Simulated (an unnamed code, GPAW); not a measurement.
# Optical response of MgNiTe2 (model structure)

Aim: the dielectric function of MgNiTe2 (model structure), and the optical constants that follow from it. The structure is a model built here, which may or may not match a known phase. It was built so: 1 of the 2 Ni atoms of the cell replaced by Mg in the P6_3/mmc structure of NiTe. The cell is first relaxed with the unnamed code.

Calculated with GPAW 26.7.0; DFT, PBE, plane-wave PAW (GPAW data sets), scalar-relativistic, RPA, optical limit.

**1. Set-up**

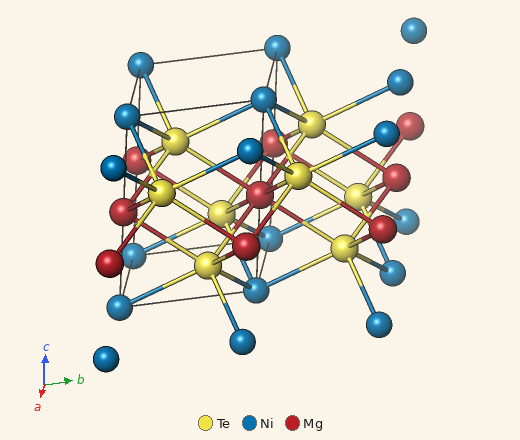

The cell as given, slightly off an axis (tellurium yellow, nickel blue, magnesium red). 2×2×1 cells are drawn. Bonds to atoms that aren't drawn are left out. Some periodic images of atoms are drawn too.

**2. Relaxation**

The structure was built or cut out here, so it is relaxed before any spectrum is computed.

This step: DFT, PBE, plane-wave PAW, default files, scalar-relativistic, relaxation (unnamed code).

File input.yaml:

```yaml
crystal:
  lattice:
    - [4.0725383614, 0.0, 0.0]
    - [-2.0362691807, 3.5269216788, 0.0]
    - [0.0, 0.0, 5.51032863]
  atoms:
    - { symbol: Te, position: [0.6666666667, 0.3333333333, 0.75] }
    - { symbol: Te, position: [0.3333333333, 0.6666666667, 0.25] }
    - { symbol: Ni, position: [0.0, 0.0, 0.0], spin: 1.0 }
    - { symbol: Mg, position: [0.0, 0.0, 0.5] }
magnetization:
  spin_polarized: true
kpoints:
  mp_grid: { grid: [6, 6, 4] }
scf:
  occupations: { method: fermi_dirac, width: 0.05 }
hamiltonian:
  xc: pbe
output:
  forces: true
  stress: true
  write_density: true
  write_potential: true
  elf: true
  volumetric_format: npy
relax:
  f_tol: 0.02
  max_steps: 50
  cell: {}
```

On the command line:

```sh
dft run input.yaml --threads 1 --pin off --max-ram 4096MiB --backend cpu --events-out ev --progress --plain --runs-dir out
```

Numbers of over 12 decimals in the logs are rounded to 6 here.

Log:

```text
Engine: dft, x86_64-unknown-linux-gnu
Pseudopotentials: kind: paw
Pseudopotential: Te, paw, valence charge 16, recommended cutoff 420 eV (normal), Te.paw
Pseudopotential: Ni, paw, valence charge 18, recommended cutoff 420 eV (normal), Ni.paw
Pseudopotential: Mg, paw, valence charge 10, recommended cutoff 420 eV (normal), Mg.paw
Functional definition: PBE
  parameter kappa = 0.804
  parameter beta = 0.066725
  exchange = pbe_x(kappa = kappa, mu = beta*pi^2/3)
  correlation = pbe_c(beta = beta)
Crystal: 4 atoms, lattice volume = 79.148 Å³
Basis set: ecut = 420 eV, 1567 PW (Γ), exchange–correlation on 60×60×80 points (8 copies of the dense FFT grid, shifted against one another)
Bands: 37, of which v1, the nominal top of the filled ones, is band 30 counted from 1 (29 counted from 0)
Symmetry: 12 space group operations
Space group: P-3m1 (ITA 164), of the structure as read, at distance tolerance 4.3e-5 Å
Magnetic group: BNS 164.85 (UNI 1315), of the structure as read, at distance tolerance 4.3e-5 Å
k-points: 24 of 144
Non-local potential: Te, projectors of the file, l = 0: 2, l = 1: 2, l = 2: 2, l = 3: 2
Non-local potential: Ni, projectors of the file, l = 0: 3, l = 1: 2, l = 2: 3, l = 3: 1
Non-local potential: Mg, projectors of the file, l = 0: 3, l = 1: 2, l = 2: 1
PAW form: soft (Blöchl's): semilocal exchange-correlation on the pseudo side does not see the compensation charge
PAW one-centre angular grid: Te, 590 points (default); XC on 64 Gauss nodes
PAW one-centre angular grid: Ni, 590 points (default); XC on 64 Gauss nodes
PAW one-centre angular grid: Mg, 110 points (default); XC on 64 Gauss nodes
Initial density: superposition of atomic densities (chi_scale 0.1, normalization cell, long waves kept (reshape's long-wave potential 0.02 eV rms))
Starting moments: Σ|m| = 1 μB on 1 of 4 sites
Initial wavefunctions: pseudopotential atomic-orbital guess
Functional: x = pbe(κ = 0.804, μ = 0.219515), c = pbe(β = 0.066725)
iter 1 solved again at ethr=1.27e-3 eV; its pass at ethr=3.10e-3 eV (dr2=7.64e-1 eV) is discarded
SCF iter   1: F=—  HF=-21722.667660 eV  |F-HF|=—  |Δ(HF+E_count)|=         —  Δρ=2.09e-2 (↑1.47e-2 ↓2.09e-2)  dr2=7.76e-1  dr2_m=6.03e-2  M=0.938 μB ∫|m|=0.979 μB  β_m=0.30  ethr=1.27e-3  ⟨swp⟩=1.0  Hψ=9544  notcnv=0
Mixer restart at iter 1: flushing history
preconditioner: auto → Kerker (q_TF=auto, 2.605 Å⁻¹)  [metal: Δε(μ)=0.059 eV  Ē_g=8.461 eV  σ=0.050 eV  W_gap=0.29  n_scr=22 (ndim 8)  ℏωp=20.4 eV  f_vac=0.000  D(μ)=2.45/eV (n_scr^D=22)]
spin=Collinear: Kerker preconditioning applied to the charge; magnetization (m = ρ↑ − ρ↓) channel mixes plain (no charge-response kernel on spin).
SCF iter   2: F=—  HF=-21722.930221 eV  |F-HF|=—  |Δ(HF+E_count)|=   2.63e-1  Δρ=2.26e-2 (↑9.58e-3 ↓2.26e-2)  dr2=7.05e-1  dr2_m=6.42e-2  M=0.867 μB ∫|m|=0.906 μB  β_m=0.59  ethr=1.27e-3  ⟨swp⟩=2.0  Hψ=2081  notcnv=0
SCF iter   3: F=—  HF=-21723.745549 eV  |F-HF|=—  |Δ(HF+E_count)|=   8.15e-1  Δρ=1.91e-2 (↑6.13e-3 ↓1.91e-2)  dr2=4.49e-1  dr2_m=7.41e-2  M=0.780 μB ∫|m|=0.823 μB  β_m=0.57  ethr=1.18e-3  ⟨swp⟩=2.3  Hψ=2574  notcnv=0  defer=23
SCF iter   4: F=—  HF=-21724.145264 eV  |F-HF|=—  |Δ(HF+E_count)|=   4.00e-1  Δρ=2.19e-2 (↑4.00e-3 ↓2.19e-2)  dr2=5.38e-1  dr2_m=6.63e-2  M=0.611 μB ∫|m|=0.653 μB  β_m=0.46  ethr=7.48e-4  ⟨swp⟩=2.2  Hψ=2301  notcnv=0  defer=74
SCF iter   5: F=—  HF=-21724.197134 eV  |F-HF|=—  |Δ(HF+E_count)|=   5.19e-2  Δρ=1.18e-2 (↑1.18e-2 ↓3.24e-3)  dr2=8.64e-2  dr2_m=1.82e-2  M=0.489 μB ∫|m|=0.525 μB  β_m=0.89  ethr=7.48e-4  ⟨swp⟩=2.9  Hψ=2659  notcnv=0  defer=74
SCF iter   6: F=—  HF=-21724.209320 eV  |F-HF|=—  |Δ(HF+E_count)|=         —  Δρ=1.08e-2 (↑1.08e-2 ↓3.30e-3)  dr2=3.80e-2  dr2_m=3.36e-2  M=0.186 μB ∫|m|=0.212 μB  β_m=0.89  ethr=1.44e-4  ⟨swp⟩=2.0  Hψ=2303  notcnv=0  defer=76
Mixer restart at iter 6: flushing history
SCF iter   7: F=—  HF=-21724.247505 eV  |F-HF|=—  |Δ(HF+E_count)|=   3.82e-2  Δρ=1.68e-2 (↑7.03e-3 ↓1.68e-2)  dr2=2.77e-1  dr2_m=1.84e-2  M=0.097 μB ∫|m|=0.115 μB  β_m=0.51  ethr=6.33e-5  ⟨swp⟩=2.2  Hψ=3504  notcnv=0  defer=76  recentre
SCF iter   8: F=—  HF=-21724.215569 eV  |F-HF|=—  |Δ(HF+E_count)|=   3.19e-2  Δρ=1.03e-2 (↑1.03e-2 ↓1.74e-3)  dr2=6.46e-2  dr2_m=1.62e-2  M=0.132 μB ∫|m|=0.151 μB  β_m=0.23  ethr=6.33e-5  ⟨swp⟩=2.4  Hψ=3888  notcnv=0  defer=76
SCF iter   9: F=—  HF=-21724.201160 eV  |F-HF|=—  |Δ(HF+E_count)|=   1.44e-2  Δρ=3.81e-3 (↑3.81e-3 ↓3.03e-3)  dr2=4.08e-4  dr2_m=8.43e-3  M=0.086 μB ∫|m|=0.100 μB  β_m=0.52  ethr=6.33e-5  ⟨swp⟩=2.1  Hψ=3281  notcnv=0  defer=76
SCF iter  10: F=—  HF=-21724.200848 eV  |F-HF|=—  |Δ(HF+E_count)|=   3.12e-4  Δρ=6.68e-4 (↑6.68e-4 ↓3.68e-4)  dr2=3.97e-4  dr2_m=1.72e-5  M=0.004 μB ∫|m|=0.005 μB  β_m=0.76  ethr=6.79e-7  ⟨swp⟩=2.4  Hψ=3295  notcnv=0  defer=76
SCF iter  11: F=—  HF=-21724.201057 eV  |F-HF|=—  |Δ(HF+E_count)|=   2.09e-4  Δρ=5.24e-4 (↑5.24e-4 ↓4.72e-4)  dr2=5.38e-4  dr2_m=5.86e-7  M=0.000 μB ∫|m|=0.001 μB  β_m=0.88  ethr=6.61e-7  ⟨swp⟩=1.5  Hψ=1866  notcnv=0  defer=76
SCF iter  12: F=—  HF=-21724.201076 eV  |F-HF|=—  |Δ(HF+E_count)|=   1.97e-5  Δρ=1.71e-4 (↑1.33e-4 ↓1.71e-4)  dr2=6.56e-5  dr2_m=2.93e-7  M=-0.001 μB ∫|m|=0.001 μB  β_m=0.78  ethr=6.61e-7  ⟨swp⟩=2.0  Hψ=2049  notcnv=0  defer=76
SCF iter  13: F=—  HF=-21724.201063 eV  |F-HF|=—  |Δ(HF+E_count)|=   1.30e-5  Δρ=1.90e-5 (↑8.39e-6 ↓1.90e-5)  dr2=3.72e-7  dr2_m=7.63e-8  M=-0.000 μB ∫|m|=0.000 μB  β_m=0.89  ethr=1.09e-7  ⟨swp⟩=2.0  Hψ=2012  notcnv=0  defer=76
SCF iter  14: F=—  HF=-21724.201063 eV  |F-HF|=—  |Δ(HF+E_count)|=   8.80e-9  Δρ=4.77e-6 (↑4.77e-6 ↓3.42e-6)  dr2=1.81e-8  dr2_m=8.92e-9  M=0.000 μB ∫|m|=0.000 μB  β_m=0.92  ethr=6.21e-10  ⟨swp⟩=2.1  Hψ=2967  notcnv=0  defer=76
SCF iter  15: F=—  HF=-21724.201063 eV  |F-HF|=—  |Δ(HF+E_count)|=   1.46e-9  Δρ=9.18e-7 (↑7.63e-7 ↓9.18e-7)  dr2=3.87e-9  dr2_m=3.79e-11  M=0.000 μB ∫|m|=0.000 μB  β_m=0.96  ethr=3.02e-11  ⟨swp⟩=2.0  Hψ=3173  notcnv=0  defer=76
SCF iter  16: F=-21724.201063 eV  HF=-21724.201063 eV  |F-HF|=1.68e-9  |Δ(HF+E_count)|=  7.53e-10  Δρ=9.54e-7 (↑9.54e-7 ↓7.94e-7)  dr2=2.44e-9  dr2_m=6.94e-12  M=-0.000 μB ∫|m|=0.000 μB  ethr=6.45e-12  ⟨swp⟩=4.9  Hψ=10152  notcnv=0
WARN: the starting moments were not kept: the SCF closed with an absolute magnetisation of 5.3e-6 μB, where they sum to 1 μB in size (1 site). That is at most 0.1 of that sum. Measured as dr2_m measures the in/out step, that magnetisation stands 3.0e-11 eV from none, at or under the dr2_threshold of 1.0e-7 eV: it is no larger than a step whose dr2_m would equal this threshold. The system may hold no moment; this SCF  [...]
[...]
relax step   5: F+E_penalty+E_count = -21724.76786833 eV  Δ(F+E_penalty+E_count) = -1.208e-2 eV  max|allowed force component| = 5.354e-2 eV/Å  Δτ_max = 0.0190 Å  P = +0.249 GPa  Ω = 89.797 Å³  energy of the carried Pulay correction = -2.154e-3 eV  (10 SCF iters, dr2 threshold 4.00e-7 eV, accepted)
relax step   6: F+E_penalty+E_count = -21724.77073512 eV  Δ(F+E_penalty+E_count) = -2.867e-3 eV  max|allowed force component| = 4.323e-3 eV/Å  Δτ_max = 0.0004 Å  P = +0.056 GPa  Ω = 89.952 Å³  energy of the carried Pulay correction = -2.184e-3 eV  (11 SCF iters, dr2 threshold 4.00e-7 eV, accepted)
relax step   7: F+E_penalty+E_count = -21724.77088182 eV  Δ(F+E_penalty+E_count) = -1.467e-4 eV  max|allowed force component| = 6.140e-4 eV/Å  Δτ_max = 0.0004 Å  P = +0.004 GPa  Ω = 90.039 Å³  energy of the carried Pulay correction = -2.200e-3 eV  (9 SCF iters, dr2 threshold 2.79e-8 eV, accepted)
relax step   8: F+E_penalty+E_count = -21724.77663764 eV  Δ(F+E_penalty+E_count) = -5.756e-3 eV  max|allowed force component| = 1.342e-4 eV/Å  Δτ_max = 0.0000 Å  P = +0.128 GPa  Ω = 90.039 Å³  stress off target by 3.10e-1 GPa  SCF on the basis re-selected at this cell (its energy is not comparable with the rows above)  (16 SCF iters)
relax step   9: F+E_penalty+E_count = -21724.77736399 eV  Δ(F+E_penalty+E_count) = -7.264e-4 eV  max|allowed force component| = 1.912e-2 eV/Å  Δτ_max = 0.0063 Å  P = -0.022 GPa  Ω = 90.318 Å³  energy of the carried Pulay correction = -4.397e-5 eV  (8 SCF iters, dr2 threshold 2.41e-7 eV, accepted)
relax step  10: F+E_penalty+E_count = -21724.77746970 eV  Δ(F+E_penalty+E_count) = -1.057e-4 eV  max|allowed force component| = 2.775e-3 eV/Å  Δτ_max = 0.0017 Å  P = -0.003 GPa  Ω = 90.269 Å³  energy of the carried Pulay correction = -3.362e-5 eV  (8 SCF iters, dr2 threshold 7.35e-9 eV, accepted)
iter 1 solved again at ethr=8.77e-8 eV; its pass at ethr=3.10e-3 eV (dr2=5.26e-5 eV) is discarded
SCF iter   1: F=—  HF=-21724.777124 eV  |F-HF|=—  |Δ(HF+E_count)|=         —  Δρ=9.86e-5 (↑9.86e-5 ↓9.86e-5)  dr2=7.44e-7  dr2_m=2.37e-11  M=-0.000 μB ∫|m|=0.000 μB  β_m=0.65  ethr=8.77e-8  ⟨swp⟩=4.0  Hψ=12871  notcnv=0
spin=Collinear: Kerker preconditioning applied to the charge; magnetization (m = ρ↑ − ρ↓) channel mixes plain (no charge-response kernel on spin).
SCF iter   2: F=—  HF=-21724.777451 eV  |F-HF|=—  |Δ(HF+E_count)|=   3.27e-4  Δρ=3.51e-5 (↑3.51e-5 ↓3.51e-5)  dr2=9.53e-8  dr2_m=1.75e-11  M=-0.000 μB ∫|m|=0.000 μB  β_m=0.65  ethr=1.24e-9  ⟨swp⟩=2.0  Hψ=2885  notcnv=0
SCF iter   3: F=—  HF=-21724.777499 eV  |F-HF|=—  |Δ(HF+E_count)|=   4.71e-5  Δρ=1.53e-6 (↑1.38e-6 ↓1.53e-6)  dr2=3.64e-9  dr2_m=6.59e-12  M=-0.000 μB ∫|m|=0.000 μB  β_m=0.58  ethr=1.59e-10  ⟨swp⟩=2.0  Hψ=2623  notcnv=0
SCF iter   4: F=—  HF=-21724.777495 eV  |F-HF|=—  |Δ(HF+E_count)|=   3.56e-6  Δρ=7.83e-7 (↑7.83e-7 ↓6.60e-7)  dr2=1.12e-9  dr2_m=5.64e-12  M=-0.000 μB ∫|m|=0.000 μB  β_m=0.54  ethr=6.07e-12  ⟨swp⟩=2.0  Hψ=3247  notcnv=0
SCF iter   5: F=—  HF=-21724.777495 eV  |F-HF|=—  |Δ(HF+E_count)|=  9.31e-10  Δρ=2.64e-7 (↑2.64e-7 ↓2.35e-7)  dr2=1.84e-10  dr2_m=6.91e-12  M=-0.000 μB ∫|m|=0.000 μB  β_m=0.68  ethr=1.86e-12  ⟨swp⟩=2.0  Hψ=2095  notcnv=0
SCF iter   6: F=—  HF=-21724.777495 eV  |F-HF|=—  |Δ(HF+E_count)|=  3.13e-10  Δρ=1.27e-7 (↑8.10e-8 ↓1.27e-7)  dr2=5.72e-11  dr2_m=8.76e-13  M=-0.000 μB ∫|m|=0.000 μB  β_m=0.84  ethr=1.00e-12  ⟨swp⟩=1.2  Hψ=1793  notcnv=0
SCF iter   7: F=-21724.777495 eV  HF=-21724.777495 eV  |F-HF|=7.28e-12  |Δ(HF+E_count)|=  1.46e-11  Δρ=5.52e-8 (↑2.72e-8 ↓5.52e-8)  dr2=6.73e-12  dr2_m=2.55e-13  M=-0.000 μB ∫|m|=0.000 μB  ethr=1.00e-12  ⟨swp⟩=5.5  Hψ=7344  notcnv=0
the starting moments were not kept: the SCF closed with an absolute magnetisation of 2.9e-6 μB, where they sum to 1 μB in size (1 site). That is at most 0.1 of that sum. Measured as dr2_m measures the in/out step, that magnetisation stands 9.2e-12 eV from none, at or under the dr2_threshold of 4.0e-11 eV: it is no larger than a step whose dr2_m would equal this threshold.
SCF 11 converged in 7 iterations: F = -21724.777495 eV  dr2 = 6.73e-12
relax step  11: F+E_penalty+E_count = -21724.77749503 eV  Δ(F+E_penalty+E_count) = -2.533e-5 eV  max|allowed force component| = 2.784e-3 eV/Å  Δτ_max = 0.0000 Å  P = -0.004 GPa  Ω = 90.269 Å³  stress off target by 8.95e-3 GPa  SCF on the basis re-selected at this cell (its energy is not comparable with the rows above)  (7 SCF iters)
basis re-selected at this cell: Δ(F+E_penalty+E_count) = -2.533e-5 eV, ΔP = -0.001 GPa vs the last step (what re-selecting the basis moved, of the pressure what is left beyond the Pulay correction that the steps carried, after the strain that the cell walked since its last selection, with what the two solves' SCF thresholds leave and, on support functions, any second-order correction that the steps lacked; it is no m [...]
SCF converged after 7 iterations
Magnetization: -0.0000 μB (30.0000 up, 30.0000 down)
Absolute magnetization: 0.0000 μB (∫|ρ↑−ρ↓|, with the PAW one-centre terms)
Spin contamination: 0.0000 ħ² per cell (⟨S²⟩ above its minimum at these occupations)
Per-site moments (μB) at R_I (Å): [(-1.831964270541743e-7, 1.120392), (-1.8319642682372163e-7, 1.120392), (-1.7478952912862031e-6, 1.120392), (-1.0704232763653321e-7, 1.218332)]
Free energy (F): -21724.777495 eV
Harris-Foulkes:  -21724.777495 eV  (|F-HF|=7.28e-12)
Internal energy: -21724.752362 eV  (E = F + TS)
E sigma→0 (E₀):  -21724.764928 eV
Entropy (-TS):   -0.025133 eV (-6.283 meV/atom)
Fermi energy:    10.785509 eV
--- Per-component energies (eV) ---
  E_band       = -1190.648576
  E_kinetic    = 721.590574
  E_local      = -8756.021748  (includes V_loc(G=0)·N_el)
  E_nonlocal   = 119.132371
  E_hartree    = 4203.877920
  E_xc         = -361.897834
  E_vxc        = -354.541624  (∫ρ·V_xc dr)
  E_paw        = -11255.226370  (= ΣΔE_a)
  E_vpaw       = -1328.564423  (= ΣTr[D̂ρ^β])
  E_aug_tail   = 0.000173  (compensation charges beyond the density's cutoff)
  E_ewald      = -6396.207447
  E_smearing   = -0.025133  (= −TS)
  E_closure    = -0.000000  (closes the sum)
  Σ components = -21724.777495   (vs F -21724.777495, Δ=0.00e0)
--- Forces (eV/Å), atoms counted from 1 ---
  atom   1  Te    -0.00000000    -0.00000000     0.00278429
  atom   2  Te     0.00000000     0.00000000    -0.00278429
  atom   3  Ni     0.00000000    -0.00000000     0.00000000
  atom   4  Mg    -0.00000000     0.00000000     0.00000000
  max |Σ_I F_I| component: 1.16e-18 eV/Å
--- Stress (GPa, compression-positive) ---
       -0.001217      -0.000000      -0.000000
        0.000000      -0.001217      -0.000000
       -0.000000      -0.000000      -0.008949
  P = ⅓ Tr σ = -0.0038 GPa (-0.038 kbar)
--- Band table (eV; the first three rows and the last of 48) ---
  k-point 0 ↑: bands = [... 26 lower, 9.9958, 9.9958, 10.8092, 11.2160, 11.2160, 12.9493, 13.4514, 15.8024, ... 3 higher]
  k-point 1 ↑: bands = [... 26 lower, 9.8037, 9.9102, 9.9102, 11.3384, 11.3384, 13.4701, 13.7560, 15.5083, ... 3 higher]
  k-point 2 ↑: bands = [... 26 lower, 9.5388, 9.8301, 9.8301, 11.4591, 11.4591, 13.6899, 14.1131, 15.2845, ... 3 higher]
  k-point 23 ↓: bands = [... 26 lower, 9.1184, 9.4007, 9.4007, 11.2071, 11.2071, 14.3321, 14.3941, 14.3941, ... 3 higher]
--- Relaxed structure (9 steps of the walk, 9 accepted, 2 SCFs on fresh bases) ---
  F+E_penalty+E_count = -21724.77749503 eV   max|allowed force component| = 2.784e-3 eV/Å   (the final SCF, on the basis selected at the relaxed cell)
  cell:  # Å, volume = 90.2691 Å³
    - [4.092342, 0, 7.0150742354048e-17]
    - [-2.046171, 3.544072, -3.5075371177023996e-17]
    - [9.491712777374955e-17, 0, 6.223931]
  atoms:
    - { symbol: Te, position: [0.666667, 0.333333, 0.784750] }
    - { symbol: Te, position: [0.333333, 0.666667, 0.215250] }
    - { symbol: Ni, position: [0, 0, 0] }
    - { symbol: Mg, position: [0.0, 0, 0.5] }
```

Elapsed: 80 s, on 1 thread of Intel Xeon 6975P-C (Granite Rapids), shared host; peak memory 0.53 GiB.

The steps of the relaxation:

```tsv
step	energy less that of the first step (eV)	largest force component (eV/Å)	pressure (GPa)	volume (Å³)
1	0.0000	1.5417	10.63	79.15
2	-0.4942	0.3166	2.27	87.36
3	-0.5336	0.2138	-1.56	92.18
4	-0.5547	0.0563	-0.48	90.71
5	-0.5668	0.0535	0.25	89.80
6	-0.5697	0.0043	0.06	89.95
7	-0.5698	0.0006	0.00	90.04
8*	-0.5756	0.0001	0.13	90.04
9	-0.5763	0.0191	-0.02	90.32
10	-0.5764	0.0028	0.00	90.27
11*	-0.5764	0.0028	0.00	90.27
```

Relaxation steps marked * repeat the geometry before them on a plane-wave basis chosen anew for their cell, so energy and pressure can jump there.

Forces are held to the 12 operations that the run works with; a distortion that breaks them can't arise in this run.

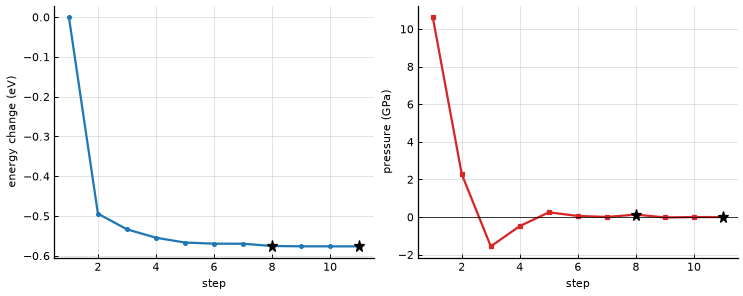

Energy and pressure along the relaxation. Stars mark steps on a basis chosen anew.

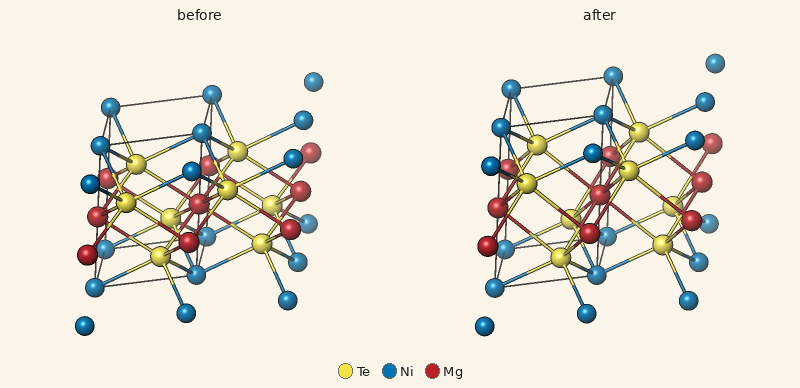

The structure before and after the relaxation, drawn at the same scale. Bonds to atoms that aren't drawn are left out.

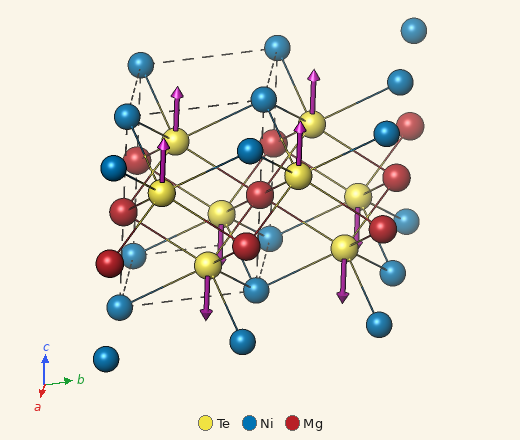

Displacements in the relaxation, exaggerated, measured against the changing cell; the longest in the cell stands for 0.22 Å. Bonds to atoms that aren't drawn are left out. 2×2×1 cells are drawn. Some periodic images of atoms are drawn too.

```tsv
cell as run	before	after	change
a (Å)	4.073	4.092	+0.5 %
b (Å)	4.073	4.092	+0.5 %
c (Å)	5.510	6.224	+13.0 %
volume (Å³/atom)	19.79	22.57	+14.1 %
```

The atoms that moved most (Å, as changes of fractional coordinates times the final cell):

```tsv
atom	dx	dy	dz	length
Te1	0.000	0.000	0.216	0.216
Te2	0.000	0.000	-0.216	0.216
```

The relaxed structure:

```cif
data_structure
_symmetry_space_group_name_H-M 'P 1'
_symmetry_Int_Tables_number 1
_cell_length_a 4.0923
_cell_length_b 4.0923
_cell_length_c 6.2239
_cell_angle_alpha 90.000
_cell_angle_beta 90.000
_cell_angle_gamma 120.000
_cell_volume 90.27
loop_
_atom_site_label
_atom_site_type_symbol
_atom_site_fract_x
_atom_site_fract_y
_atom_site_fract_z
_atom_site_occupancy
Te1 Te 0.66667 0.33333 0.78475 1
Te2 Te 0.33333 0.66667 0.21525 1
Ni3 Ni 0.00000 0.00000 0.00000 1
Mg4 Mg 0.00000 0.00000 0.50000 1
```

The relaxation ends with a largest force component of 0.0028 eV/Å and a pressure of 0.00 GPa. The starting moments have collapsed: the run ends non-magnetic.

(Part 1 of 3 ends here.)

[Machine, clock and banner lines and Python warnings are left out of the logs.]

[Logs are printed without paths, hosts, clocks, repeated set-up lines and the standing remarks that a program may print on its own settings, such as how far it seeks lower states.]

[Hosts, paths, dates, database ids (printed as entryN), source tags and the programs' standing remarks are cut or masked in the printed files.]
